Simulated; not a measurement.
# Single-point calculation, with input and output: CH3OSi (charge −1)

CH3OSi, charge −1, computed with RKS wB97M-V/def2-TZVPPD.

The geometry comes from this level: PBE0-D4/def2-TZVPD.

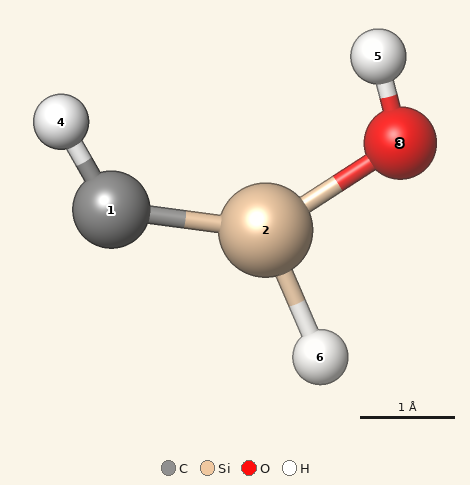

*The structure as given in the input (ball-and-stick view, seen on its broad side; atoms are numbered from 1 in the order of the input).*

### Input file
```yaml
crystal:
  periodic: [false, false, false]
  atoms:
    - {symbol: C, position_ang: [-0.590718, 0.400131, -0.712468]}
    - {symbol: Si, position_ang: [0.355400, -0.159506, 0.549947]}
    - {symbol: O, position_ang: [1.126917, -1.599924, 1.053151]}
    - {symbol: H, position_ang: [-0.941343, -0.153466, -1.586816]}
    - {symbol: H, position_ang: [0.948038, -2.278777, 0.396119]}
    - {symbol: H, position_ang: [0.754552, 0.726285, 1.681251]}
basis:
  gaussian: {orbitals: "def2-TZVPPD.json"}
total_charge: -1
hamiltonian: {xc: {name: wB97M-V}}
```

Launch command:
```bash
dft run in.yaml --threads 2 --pin off --events-out ev --progress --plain --max-ram 4352MiB
```

### Log
```
Functional definition: wB97M-V
  name "wB97M-V"
  cite "Mardirossian & Head-Gordon, J. Chem. Phys. 144, 214110 (2016) doi:10.1063/1.4952647"
  cite "Becke, J. Chem. Phys. 107, 8554 (1997) doi:10.1063/1.475007"
  cite "Vydrov & Van Voorhis, J. Chem. Phys. 133, 244103 (2010) doi:10.1063/1.3521275"
  # Of w^i u^j: cxij and so on, Table III.
  parameter omega = 0.3/bohr
  parameter cx = 0.15
  parameter cx01 = 1.007
  parameter cx10 = 0.259
  parameter css00 = 0.443
  parameter css04 = -1.437
  parameter css10 = -4.535
  parameter css20 = -3.390
  parameter css43 = 4.278
  parameter cos00 = 1.000
  parameter cos10 = 1.358
  parameter cos20 = 2.924
  parameter cos21 = -8.812
  parameter cos60 = -1.390
  parameter cos61 = 9.142
  parameter b = 6.0
  parameter c = 0.01
  gx(w, u) = 1 - cx + cx01*u + cx10*w
  gss(w, u) = css00 + css04*u^4 + css10*w + css20*w^2 + css43*w^4*u^3
  gos(w, u) = cos00 + cos10*w + (cos20 + cos21*u)*w^2 + (cos60 + cos61*u)*w^6
  exchange = spin_sum(e_x_unif_sr(omega)*gx(b97_w, b97_u_x)) + cx*exact_x_sr(omega) + exact_x_lr(omega)
  correlation = spin_sum(e_c_pw_mod_same_spin*gss(b97_w, b97_u_same))
      + integral(e_c_pw_mod_opposite_spin*gos(b97_w_opposite, b97_u_opposite)) + vv10(b, c)
845 factors; their error is unknown
247 factors; integrals over basis functions are off by at most 2.1e-5 eV
mean field evaluation 1: about -11003.7855 eV, gradient 4.4e1 eV
mean field evaluation 2: about -10997.2604 eV, gradient 6.1e1 eV
mean field evaluation 4: about -11009.1878 eV, gradient 4.9e0 eV
mean field evaluation 8: about -11009.2453 eV, gradient 1.4e-1 eV
mean field evaluation 16: about -11009.2527 eV, gradient 2.0e-4 eV
mean field -11009.25271944 eV, -404.5825751001 hartree, gradient 8.1e-5 eV, S^2 0.000000; 0 other end points of the search recorded, 0 dependent functions left out
reference -11009.25277492 eV, -404.5825771389 hartree; 16, 16 occupied and 160, 160 virtual orbitals, 845 factors
Total energy: -11009.25277492 eV, -404.5825771389 hartree
```

### Key numbers

```csv
quantity,value
outcome,converged
total energy,−11009.2528 eV
SCF solution under orbital rotations,stable
hardware,"2 threads of Arm Neoverse V2, 23 GiB of memory available, shared host"
wall time,7 s (CPU time 13 s)
peak memory,0.41 GiB
```
